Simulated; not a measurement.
# Relaxation around Zn on the Se site in ZnSe

Zn on the Se site in ZnSe, a crystal with space group F4̄3m: charge state +1, in a supercell of 54 atoms whose total spin moment was set to 1 μB. The atoms were relaxed with r²SCAN.

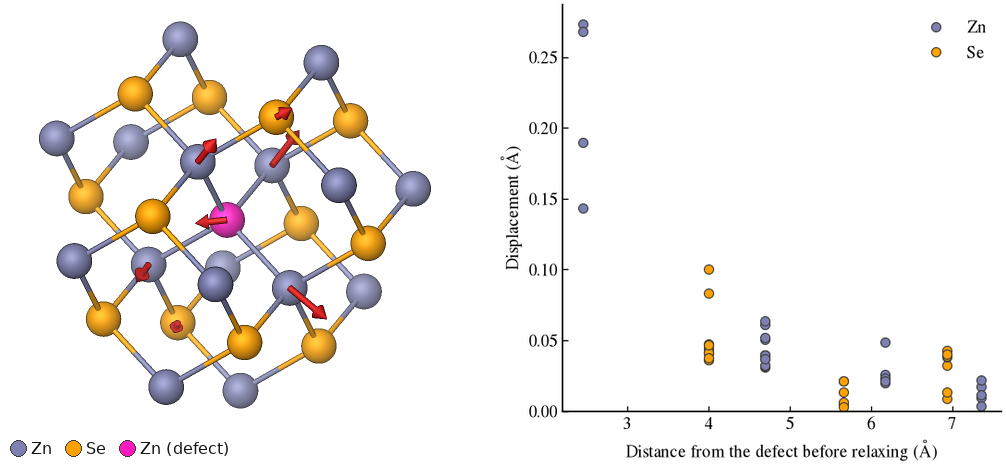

Left: the surroundings of the defect before relaxing, with arrows 5 times as long as the displacements. Right: how far each other atom moves.

The nearest neighbours of the Zn atom are four Zn. Their distance from it grows from 2.45 to 2.66 Å on average. They don't all do so alike: afterwards they lie between 2.45 and 2.82 Å away. Zn itself leaves the site's centre by 0.16 Å. The largest displacement of another atom is 0.27 Å; beyond 6.0 Å, half the shortest distance between a defect and its periodic image, no atom moves by more than 0.05 Å.

Run time: 32 s on 1 × NVIDIA H100 80GB HBM3 with 5 threads of AMD EPYC 7R13 (Zen 3), shared host (relaxation of atoms, r2SCAN, spin-polarised, Zn14Se13, 54 atoms, charge +1, k-mesh 1×1×1, cutoff 500 eV).
